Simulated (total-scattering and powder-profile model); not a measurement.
# A simulated diffractometer scan of TiO

TiO in the monoclinic space group C2/m, with a = 9.340 Å, b = 4.142 Å, c = 5.855 Å and β = 107.5°. The scan is simulated, not measured: kinematic lines for X-rays of 0.8266 Å, an instrument's peak width, crystallites of 40 nm, a background and counting noise; each point is the mean of 12 steps.

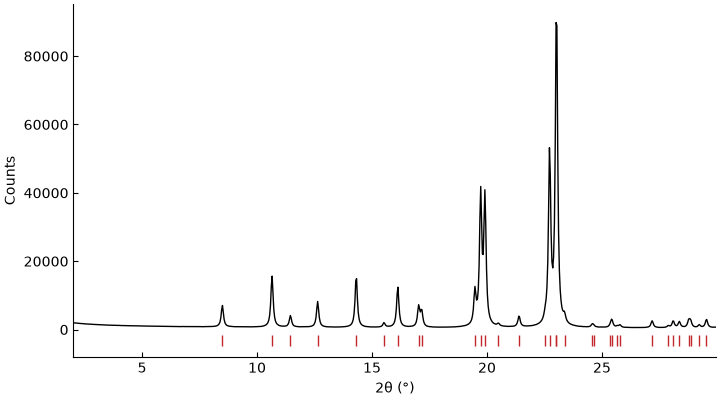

The ticks mark the lines that reach 0.4 % of the strongest. Of the 23 that reach 3 % of the strongest, 20 form maxima of their own and three merge with neighbours. The highest peak, at 23.02°, is made mainly by two lines that merge: (020) and (402̄).
